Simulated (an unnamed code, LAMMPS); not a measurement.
**Gaps and forces of glassy Ga2O3 (115 atoms) up the ladder of functionals**

Aim: see how levels and forces of glassy Ga2O3 (115 atoms) change from semilocal to hybrid functionals, and at what cost.

Calculated with the unnamed code; Kohn-Sham DFT, PBE, PAW (set soft_2), plane waves.

**Experiments to compare with.** The optical band gap of a magnetron-sputtered, nitrogen-annealed Ga2O3 film, amorphous by X-ray diffraction but with some nanocrystallites and oxygen deficiency, was obtained from its UV-visible transmittance (“Ultra‐High Performance Amorphous Ga2O3 Photodetector Arrays for Solar‐Blind Imaging”, 2021, PMC8529488): optical gap 4.98 eV.

## Step 1: The starting structure

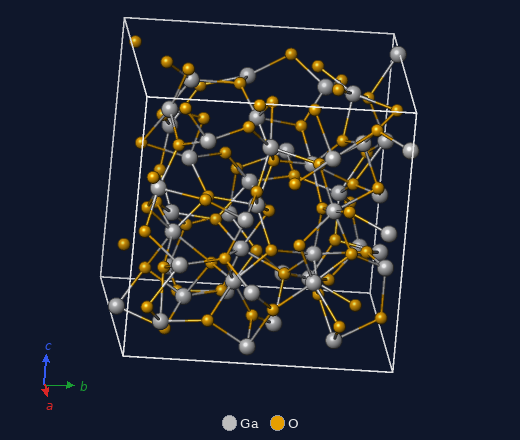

Start, viewed slightly off an axis; gallium light grey, oxygen orange. Bonds to atoms that aren't drawn are left out. Some periodic images of atoms are drawn too.

The cell holds 115 atoms: 46 Ga and 69 O. Its edges and angles: a = 11.054 Å, b = 11.054 Å, c = 11.054 Å, α = 90.0°, β = 90.0°, γ = 90.0°. 115 atoms (46 Fe, 69 O) placed at random at 4.52 g/cm³, melted at 4500 K for 20 ps at fixed volume with the Morse and Coulomb pair potential with partial charges (Pedone, Malavasi, Menziani, Cormack and Segre, J. Phys. Chem. B 110, 11780 (2006)). Quenched from 4500 K to 300 K at 100 K/ps and fixed volume, held 5 ps. Then Fe was replaced by Ga (the potential has no terms for the new elements, so the cell is a start for a DFT relaxation).

What the set-up can't give: The quench rate of 100 K/ps is orders of magnitude faster than experiment, which tends to freeze in extra defects. The network of bonds at the start is that of the classical potential that made the cell, and needn't be the one that DFT or experiment would give. The Brillouin zone is sampled at Γ only, in a cell whose shortest periodic width is 11 Å.

## Step 2: How the cell was made

A classical potential supplies the starting structure, since it reaches far longer times than DFT.

This step: classical MD, Morse and Coulomb pair potential with partial charges (Pedone, Malavasi, Menziani, Cormack and Segre, J. Phys. Chem. B 110, 11780 (2006)) (LAMMPS 22 Jul 2025 - Update 4).

File in.lmp:

```
# melt-quench of Fe46O69
units metal
atom_style charge
boundary p p p
region box block 0 11.0541 0 11.0541 0 11.0541
create_box 2 box
mass 1 55.8450   # Fe
mass 2 15.9990   # O
create_atoms 1 random 46 24547 NULL overlap 1.5 maxtry 2000
create_atoms 2 random 69 24554 NULL overlap 1.5 maxtry 2000
pair_style hybrid/overlay pedone 5.5 coul/long 8.0
pair_coeff * * coul/long
pair_coeff 1 2 pedone 0.418981 1.620376 2.382183 2   # Fe-O
pair_coeff 2 2 pedone 0.042395 1.379316 3.618701 22   # O-O
set type 1 charge 1.8
set type 2 charge -1.2
kspace_style pppm 1.0e-4
neigh_modify delay 0 every 1 check yes
thermo_style custom step time temp pe press density
thermo_modify norm yes
timestep 0.002
thermo 100
min_style cg
minimize 1e-4 1e-4 200 2000
reset_timestep 0
velocity all create 4500 24548 mom yes dist gaussian
fix lim all nve/limit 0.05
fix lan all langevin 4500 4500 0.2 24549 zero yes
thermo 500
run 1000 post no
unfix lim
unfix lan
thermo 1666
fix md all nvt temp 4500 4500 0.2
run 10000 post no
unfix md
thermo 2100
fix md all nvt temp 4500 300 0.2
run 21000 post no
unfix md
thermo 1250
fix md all nvt temp 300 300 0.2
run 2500 post no
unfix md
write_dump all custom glass.dump id type xs ys zs modify sort id
```

On the command line:

```bash
lmp -in in.lmp -log none -nocite
```

Numbers of over 12 decimals in the logs are rounded to 6 here.

The program printed:

```text
LAMMPS (22 Jul 2025 - Update 4)
Created orthogonal box = (0 0 0) to (11.0541 11.0541 11.0541)
Created 46 atoms
Created 69 atoms
PPPM initialization ...
  G vector (1/distance) = 0.38114501
  grid = 12 12 12
  estimated relative force accuracy = 5.7768836e-05
   Step          Time           Temp          PotEng         Press         Density
         0   0              0             -1.6762512      831856.38      4.5151927
        80   0.16           0             -13.133976     -133923.1       4.5151927
Minimization stats:
  Stopping criterion = energy tolerance
[... 17 lines left out ...]
[... 1 line left out ...]
   Step          Time           Temp          PotEng         Press         Density
[... 12 lines left out ...]
   Step          Time           Temp          PotEng         Press         Density
     32000   64             319.04685     -13.181643     -192247.28      4.5151927
     32500   65             301.08658     -13.183176     -181506.78      4.5151927
     33750   67.5           275.25421     -13.186559     -188264.74      4.5151927
     34500   69             274.91993     -13.181977     -184560.06      4.5151927
```

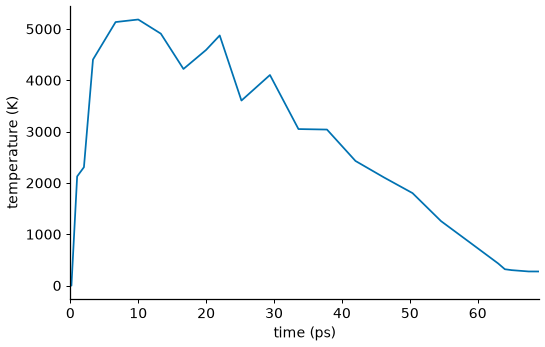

Temperature against time.

## Step 3: Plane-wave single point

The first run fixes the reference, at a cutoff of 420 eV.

File input.yaml:

```yaml
crystal:
  lattice:
    - [11.0541, 0.0, 0.0]
    - [0.0, 11.0541, 0.0]
    - [0.0, 0.0, 11.0541]
  atoms:
    - { symbol: Ga, position: [0.42096, 0.69683, 0.6061] }
    - { symbol: Ga, position: [0.4636, 0.26136, 0.08352] }
    - { symbol: Ga, position: [0.05201, 0.46922, 0.82136] }
    - { symbol: Ga, position: [0.6929, 0.97188, 0.30714] }
    - { symbol: Ga, position: [0.18289, 0.74619, 0.83488] }
    - { symbol: Ga, position: [0.51305, 0.94637, 0.53189] }
    - { symbol: Ga, position: [0.51594, 0.5979, 0.01523] }
    - { symbol: Ga, position: [0.36943, 0.48264, 0.75753] }
    - { symbol: Ga, position: [0.74527, 0.75749, 0.52848] }
    - { symbol: Ga, position: [0.44283, 0.82185, 0.89284] }
    - { symbol: Ga, position: [0.80676, 0.47536, 0.00713] }
    - { symbol: Ga, position: [0.04596, 0.1998, 0.61167] }
    - { symbol: Ga, position: [0.23751, 0.24142, 0.8482] }
    - { symbol: Ga, position: [0.01722, 0.66868, 0.06088] }
    - { symbol: Ga, position: [0.7455, 0.80018, 0.03279] }
    - { symbol: Ga, position: [0.29482, 0.7388, 0.13072] }
    - { symbol: Ga, position: [0.04038, 0.9403, 0.18676] }
    - { symbol: Ga, position: [0.69937, 0.41455, 0.2237] }
    - { symbol: Ga, position: [0.64756, 0.51263, 0.72876] }
    - { symbol: Ga, position: [0.00572, 0.24692, 0.05691] }
    - { symbol: Ga, position: [0.27538, 0.97611, 0.66952] }
    - { symbol: Ga, position: [0.99996, 0.45326, 0.27171] }
    - { symbol: Ga, position: [0.88656, 0.19037, 0.32835] }
    - { symbol: Ga, position: [0.55763, 0.49028, 0.47794] }
    - { symbol: Ga, position: [0.22096, 0.49302, 0.46604] }
    - { symbol: Ga, position: [0.97455, 0.94205, 0.52192] }
    - { symbol: Ga, position: [0.95948, 0.99579, 0.84169] }
    - { symbol: Ga, position: [0.82792, 0.25981, 0.79301] }
    - { symbol: Ga, position: [0.18433, 0.21962, 0.31852] }
    - { symbol: Ga, position: [0.38369, 0.24559, 0.59144] }
    - { symbol: Ga, position: [0.52475, 0.1409, 0.81624] }
    - { symbol: Ga, position: [0.00969, 0.64253, 0.52874] }
    - { symbol: Ga, position: [0.81247, 0.6981, 0.26942] }
    - { symbol: Ga, position: [0.19824, 0.44752, 0.03264] }
    - { symbol: Ga, position: [0.66294, 0.85111, 0.77079] }
    - { symbol: Ga, position: [0.53163, 0.19312, 0.3486] }
    - { symbol: Ga, position: [0.86106, 0.42109, 0.50876] }
    - { symbol: Ga, position: [0.20596, 0.82938, 0.43798] }
    - { symbol: Ga, position: [0.24599, 0.99536, 0.99534] }
    - { symbol: Ga, position: [0.89727, 0.7188, 0.77423] }
    - { symbol: Ga, position: [0.76419, 0.15205, 0.07152] }
    - { symbol: Ga, position: [0.3663, 0.98193, 0.26821] }
    - { symbol: Ga, position: [0.53623, 0.7196, 0.29722] }
    - { symbol: Ga, position: [0.39576, 0.46518, 0.25958] }
    - { symbol: Ga, position: [0.53479, 0.00987, 0.05117] }
    - { symbol: Ga, position: [0.74996, 0.10128, 0.57818] }
    - { symbol: O, position: [0.141, 0.92504, 0.58095] }
    - { symbol: O, position: [0.76728, 0.41182, 0.83785] }
    - { symbol: O, position: [0.68458, 0.91855, 0.60892] }
    - { symbol: O, position: [0.1626, 0.66276, 0.48144] }
    - { symbol: O, position: [0.63823, 0.55085, 0.33192] }
    - { symbol: O, position: [0.49012, 0.54446, 0.63292] }
    - { symbol: O, position: [0.9112, 0.79768, 0.1358] }
    - { symbol: O, position: [0.11493, 0.61528, 0.93255] }
    - { symbol: O, position: [0.83232, 0.36092, 0.34722] }
    - { symbol: O, position: [0.75851, 0.83431, 0.3722] }
    - { symbol: O, position: [0.59246, 0.74829, 0.94968] }
    - { symbol: O, position: [0.64442, 0.50092, 0.07951] }
    - { symbol: O, position: [0.69126, 0.16802, 0.73038] }
    - { symbol: O, position: [0.99514, 0.41944, 0.99196] }
    - { symbol: O, position: [0.34778, 0.69269, 0.96201] }
    - { symbol: O, position: [0.39306, 0.55547, 0.40991] }
    - { symbol: O, position: [0.03067, 0.46229, 0.4569] }
    - { symbol: O, position: [0.129, 0.55277, 0.17516] }
    - { symbol: O, position: [0.42947, 0.62974, 0.18302] }
    - { symbol: O, position: [0.28677, 0.65738, 0.71075] }
    - { symbol: O, position: [0.92719, 0.08004, 0.17194] }
    - { symbol: O, position: [0.20795, 0.15082, 0.69894] }
    - { symbol: O, position: [0.60048, 0.18771, 0.99708] }
    - { symbol: O, position: [0.50472, 0.5198, 0.86095] }
    - { symbol: O, position: [0.5007, 0.79207, 0.72723] }
    - { symbol: O, position: [0.09983, 0.03824, 0.93996] }
    - { symbol: O, position: [0.16744, 0.26891, 0.01449] }
    - { symbol: O, position: [0.87543, 0.16037, 0.92758] }
    - { symbol: O, position: [0.66808, 0.73561, 0.18274] }
    - { symbol: O, position: [0.02821, 0.82004, 0.8176] }
    - { symbol: O, position: [0.81788, 0.32006, 0.10183] }
    - { symbol: O, position: [0.51263, 0.3131, 0.48697] }
    [... 31 atom lines left out ...]
    - { symbol: O, position: [0.88243, 0.55022, 0.17712] }
    - { symbol: O, position: [0.05126, 0.89037, 0.35781] }
    - { symbol: O, position: [0.68912, 0.97303, 0.11254] }
    - { symbol: O, position: [0.14519, 0.8268, 0.08495] }
    - { symbol: O, position: [0.98836, 0.57651, 0.69593] }
    - { symbol: O, position: [0.9336, 0.05767, 0.67298] }
kpoints:
  mp_grid: { grid: [1, 1, 1] }
hamiltonian:
  xc: pbe
scf:
  occupations: { method: fixed }
output:
  forces: true
  stress: true
  populations: true
  dos:
    method: { smearing: { sigma: 0.08 } }
    de: 0.1
    projected: { site_lists: { Ga: [Ga], O: [O] } }
  eigenvalues: true
  write_density: true
  write_potential: true
  volumetric_format: npy
```

On the command line:

```bash
dft run input.yaml --threads 6 --pin off --max-ram 102400MiB --backend cuda --events-out ev --progress --plain --runs-dir out
```

The program printed:

```text
Engine: dft, x86_64-unknown-linux-gnu
Pseudopotentials: kind: paw
Pseudopotential: Ga, paw, valence charge 13, recommended cutoff 420 eV (normal), Ga.paw
Pseudopotential: O, paw, valence charge 6, recommended cutoff 420 eV (normal), O.paw
[... 5 lines on functional and potentials left out ...]
device memory: the entry about to start is reckoned to put 4.9 GiB on a device that reports 62.9 GiB free
GPU FFT provider: cuFFT
GPU libraries: cuBLAS 13.8.2, cuFFT 12.4.0, cuSOLVER 12.3.4
Crystal: 115 atoms, lattice volume = 1350.735 Å³
Basis set: ecut = 420 eV, 26529 PW (Γ), exchange–correlation on 150×150×150 points (8 copies of the dense FFT grid, shifted against one another)
Bands: 621, of which v1, the nominal top of the filled ones, is band 506 counted from 1 (505 counted from 0)
Symmetry: 1 space group operations
Space group: P1 (ITA 1), of the structure as read, at distance tolerance 1.1e-4 Å
k-points: 1
[... 5 lines on functional and potentials left out ...]
Initial density: superposition of atomic densities (neutral atoms: chi_scale 0, normalization atom), corrected by the library's trained network
Initial wavefunctions: pseudopotential atomic-orbital guess
GPU buffer pool allocated for 421875 grid points (all kernels)
GPU transforms: local potential and band sums: pruned to the plane-wave sphere, on 75×75×75
Functional: x = pbe(κ = 0.804, μ = 0.219515), c = pbe(β = 0.066725)
SCF iter   1: F=—  HF=-213181.609341 eV  |F-HF|=—  |Δ(HF+E_count)|=         —  Δρ=2.71e-3  dr2=1.02e-1  ethr=1.77e-3  ⟨swp⟩=5.0  Hψ=1796  notcnv=0  defer=112
preconditioner: auto → Resta (q_TF=auto, 2.600 Å⁻¹)  ε∞=4.8  [insulator: Δε(μ)=0.602 eV  Ē_g=16.469 eV  n_scr=388 (ndim 8)  ℏωp=32.1 eV  f_vac=0.051  ε∞_Penn≈4.8]
SCF iter   2: F=—  HF=-213181.607439 eV  |F-HF|=—  |Δ(HF+E_count)|=   1.90e-3  Δρ=1.54e-3  dr2=2.22e-2  ethr=1.00e-5  ⟨swp⟩=2.0  Hψ=1220  notcnv=0  defer=113
SCF iter   3: F=—  HF=-213181.610166 eV  |F-HF|=—  |Δ(HF+E_count)|=   2.73e-3  Δρ=7.14e-4  dr2=8.33e-3  ethr=2.20e-6  ⟨swp⟩=2.0  Hψ=978  notcnv=0  defer=113
SCF iter   4: F=—  HF=-213181.612357 eV  |F-HF|=—  |Δ(HF+E_count)|=   2.19e-3  Δρ=3.01e-4  dr2=1.24e-3  ethr=8.23e-7  ⟨swp⟩=2.0  Hψ=964  notcnv=0  defer=113
SCF iter   5: F=—  HF=-213181.609074 eV  |F-HF|=—  |Δ(HF+E_count)|=   3.28e-3  Δρ=1.34e-4  dr2=2.37e-4  ethr=1.23e-7  ⟨swp⟩=2.0  Hψ=971  notcnv=0  defer=108
SCF iter   6: F=—  HF=-213181.609128 eV  |F-HF|=—  |Δ(HF+E_count)|=   5.42e-5  Δρ=7.03e-5  dr2=6.63e-5  ethr=2.34e-8  ⟨swp⟩=2.0  Hψ=952  notcnv=0  defer=108
SCF iter   7: F=—  HF=-213181.611740 eV  |F-HF|=—  |Δ(HF+E_count)|=   2.61e-3  Δρ=1.91e-5  dr2=5.90e-6  ethr=6.55e-9  ⟨swp⟩=2.0  Hψ=964  notcnv=0  defer=108
SCF iter   8: F=—  HF=-213181.611745 eV  |F-HF|=—  |Δ(HF+E_count)|=   5.14e-6  Δρ=1.27e-5  dr2=2.18e-6  ethr=5.83e-10  ⟨swp⟩=2.0  Hψ=1018  notcnv=0  defer=108
SCF iter   9: F=—  HF=-213181.611745 eV  |F-HF|=—  |Δ(HF+E_count)|=   4.33e-7  Δρ=4.84e-6  dr2=3.51e-7  ethr=2.15e-10  ⟨swp⟩=2.0  Hψ=976  notcnv=0  defer=108
SCF iter  10: F=-213181.611746 eV  HF=-213181.611746 eV  |F-HF|=2.10e-8  |Δ(HF+E_count)|=   1.70e-7  Δρ=1.97e-6  dr2=5.77e-8  ethr=9.88e-12  ⟨swp⟩=17.0  Hψ=4959  notcnv=0
SCF 1 converged in 10 iterations: F = -213181.611746 eV  dr2 = 5.77e-8
  greatest PAW one-centre occupation: 0.998 electrons in one spin orbital (limit 2), on the Ga atom at site 9 (counted from 0), in its partial waves of l = 2
SCF converged after 10 iterations
Free energy (F): -213181.611746 eV
Harris-Foulkes:  -213181.611746 eV  (|F-HF|=2.10e-8)
Internal energy: -213181.611746 eV  (E = F + TS)
E sigma→0 (E₀):  -213181.611746 eV
Fermi energy:    7.077129 eV
--- Per-component energies (eV) ---
  E_band       = -2559.451202
  E_kinetic    = 17247.168802
  E_local      = -111037.223668  (includes V_loc(G=0)·N_el)
  E_nonlocal   = 23206.006588
  E_hartree    = 49562.851872
  E_xc         = -8115.608428
  E_vxc        = -8982.204865  (∫ρ·V_xc dr)
  E_paw        = -102818.955447  (= ΣΔE_a)
  E_vpaw       = -22119.069474  (= ΣTr[D̂ρ^β])
  E_aug_tail   = 0.161573  (compensation charges beyond the density's cutoff)
  E_ewald      = -81226.013038
  E_smearing   = -0.000000  (= −TS)
  E_closure    = 0.000000  (closes the sum)
  Σ components = -213181.611746   (vs F -213181.611746, Δ=0.00e0)
--- Forces (eV/Å), atoms counted from 1 ---
  atom   1  Ga     0.42007867     1.96652427     0.14720070
  atom   2  Ga    -0.47420384    -0.42810357     0.20556809
  atom   3  Ga    -0.58403785    -0.83178119    -0.07600543
  atom   4  Ga    -0.81329215     1.47618094    -0.49972994
  atom   5  Ga     1.05635088    -0.55127274    -0.40308684
  atom   6  Ga     0.73654096     0.43745911    -0.03708536
  atom   7  Ga     0.30333403    -0.02286192    -0.37702998
  atom   8  Ga    -0.52031262     0.28825717    -0.56848886
  atom   9  Ga    -0.09783533    -0.01401707    -0.24258881
  atom  10  Ga    -0.17693716     0.18024246    -0.80521909
  atom  11  Ga     0.66848450     0.37681702    -1.03690828
  atom  12  Ga    -0.31906635     0.39291276     1.21837085
  atom  13  Ga     0.09705733    -0.82540969     0.21667399
  atom  14  Ga    -1.06078528     0.10503025     0.91552270
[...]
atom 114  O     -0.18051328     0.46870548     0.30025917
  atom 115  O      0.60287429    -0.45027290     0.34440935
  max |Σ_I F_I| component: 3.75e-5 eV/Å
--- Stress (GPa, compression-positive) ---
      -12.405817       1.835472       1.044433
        1.835472     -11.966754      -0.099746
        1.044433      -0.099746     -12.445009
  P = ⅓ Tr σ = -12.2725 GPa (-122.725 kbar)
--- Band table (eV) ---
  k-point 0: bands = ["-11.7625", "-11.5758", "-11.4591", "-11.4558", [... 605 levels ...], "16.5865", "16.6339", "16.6569", "16.6942", "16.7807", "16.8016", "16.8859", "16.9070", "16.9597", "17.0152", "17.0574", "17.0658"]
--- Löwdin populations: 115 sites ---
  site symbol       q [e]
     0     Ga     11.9933
     1     Ga     11.9750
     2     Ga     11.9972
[...]
114      O      6.6280
  spilling = 0.002973 (of n_electrons = 1012.000000)
```

Wall time 4.2 s (1 × NVIDIA H100 80GB HBM3 with 6 threads of AMD EPYC 7R13 (Zen 3), shared host); peak memory 1.2 GiB.

That memory is the host's; the program planned up to 4.9 GiB on the GPU.

The run gave:

| Quantity | Value |
| --- | --- |
| free energy | -213181.6117 eV |
| free energy per atom | -1853.7531 eV/atom |
| SCF cycles | 10 |
| pressure | -12.27 GPa |
| r.m.s. force component | 0.6008 eV/Å |
| longest force | 2.293 eV/Å |
| Fermi energy | 7.077 eV |
| gap (highest filled to lowest empty level) | 0.5754 eV |
| spilling of the projection | 0.002973 |

The r.m.s. force component of 0.60 eV/Å and the pressure of -12 GPa set the scale for the differences below.

(Continued in part 2 of 4.)

[Logs are printed without paths, hosts, clocks, repeated set-up lines and the standing remarks that a program may print on its own settings, such as how far it seeks lower states.]

[Hosts, paths, dates, database ids (printed as entryN), source tags and the programs' standing remarks are cut or masked in the printed files.]
